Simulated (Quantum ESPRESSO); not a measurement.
# Bands of AlP along high-symmetry lines

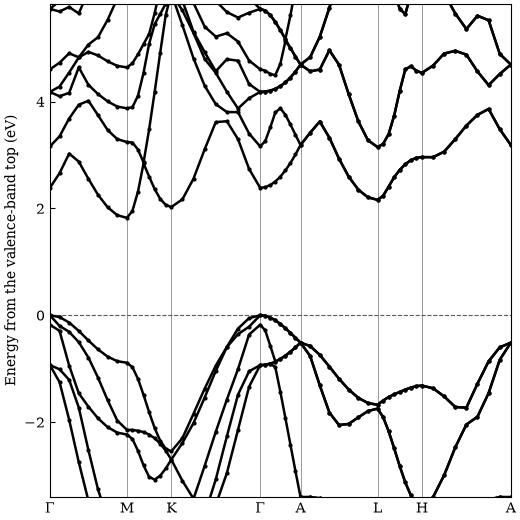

AlP in the hexagonal space group P6₃mc; a = 3.841 Å and c = 6.349 Å. The bands below were computed with PBEsol in Quantum ESPRESSO (a plane-wave cutoff of 544 eV and 6 × 6 × 4 k-points). Dots are the computed points. Zero is the top of the valence band.

Along this path the valence-band top lies at Γ and the conduction-band bottom at M. That makes an indirect gap of 1.82 eV. Vertical transitions start at 2.38 eV, at Γ. PBEsol as a rule gives too small a gap, so the measured one is probably larger. AlP normally takes another structure (F4̄3m).

Run time: 23 s on 4 MPI ranks of Arm Neoverse V1, shared host (Quantum ESPRESSO's pw.x, bands at fixed density, PBEsol, AlP, 4 atoms, cutoff 40 Ry). The earlier runs whose files it reads are not counted.

[This study's Quantum ESPRESSO runs used version 7.5.]
